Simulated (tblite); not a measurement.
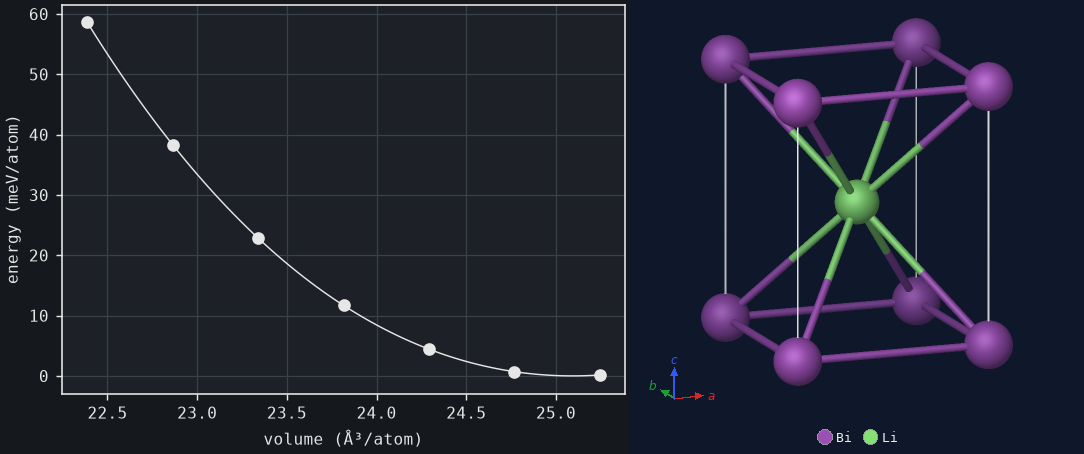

The plot gives the computed energy against volume for LiBi, space group P4/mmm (No. 123). The conventional cell is drawn beside the plot.

Starting cell:
```
Bi Li
1.0
     3.32059    0.00000    0.00000
     0.00000    3.32059    0.00000
     0.00000    0.00000    4.31979
Bi Li
1 1
Direct
  0.00000 0.00000 0.00000
  0.50000 0.50000 0.50000
```

Calculation (tblite 0.8.0): tight-binding or semiempirical theory, no spin polarisation; energies at scaled volumes of the given cell, shape and fractions fixed, counted from the fit's minimum, third-order Birch-Murnaghan fit. Level: GFN1-xTB.

k mesh 1×1×1; occupations Fermi–Dirac; smearing width 0.05 eV; potentials the method's own minimal valence basis; program settings supercell 3,3,3.

Q: Give the fitted equation-of-state parameters.

A: A third-order Birch–Murnaghan fit gives V0 = 25.09 Å³/atom, B0 = 52.6 GPa and B′ = 4.3.

Caveats: gamma point supercell; spin-orbit coupling left out, heavy elements; shape and atomic fractions are frozen while scaling, which makes layered, chain and framework solids too stiff.

The computed values:

| volume (Å³/atom) | energy (meV/atom) |
| --- | --- |
| 22.39 | 58.60 |
| 22.86 | 38.33 |
| 23.34 | 22.85 |
| 23.82 | 11.68 |
| 24.29 | 4.44 |
| 24.77 | 0.70 |
| 25.24 | 0.15 |

Timing: 8 timed runs behind this needed 1.9 to 14 s of wall time each (median 1.9 s), on one thread of Arm Neoverse V1. The hosts were shared with other jobs.
